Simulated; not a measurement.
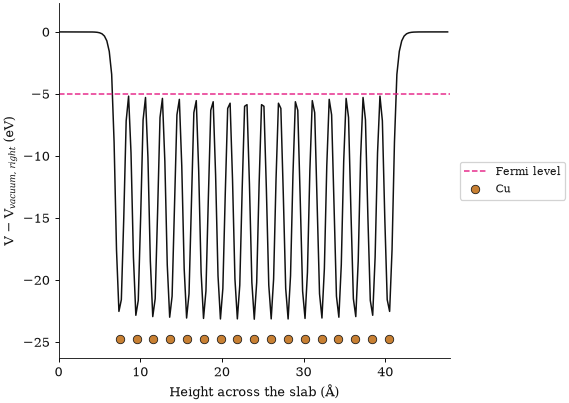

Plane-averaged electrostatic potential energy of an electron across the slab; circles at the bottom mark the heights of the atoms.

Structure: a (001) slab cut from Cu (P6_3/mmc), 17 atoms in the cell, repeats removed: −2.

DFT PBEsol, scalar-relativistic, plane waves, PAW, no spin polarisation, 15×15×1 k mesh, 420 eV cutoff, Gaussian smearing of 0.1 eV.

### Read off the work function of each face.

The work function is 5.00 eV, the same on both faces. The two vacuum levels agree, so the slab has no net dipole along its normal.

### How thick are slab and vacuum?

The outermost atoms are 32.9 Å apart, which leaves 15.0 Å of vacuum in a cell 47.9 Å high.

Timing: the PBEsol single point behind this took 3.8 min of wall time on 2 threads of Intel Xeon at 2.5 GHz (Skylake/Cascade Lake). Shared host; development build.
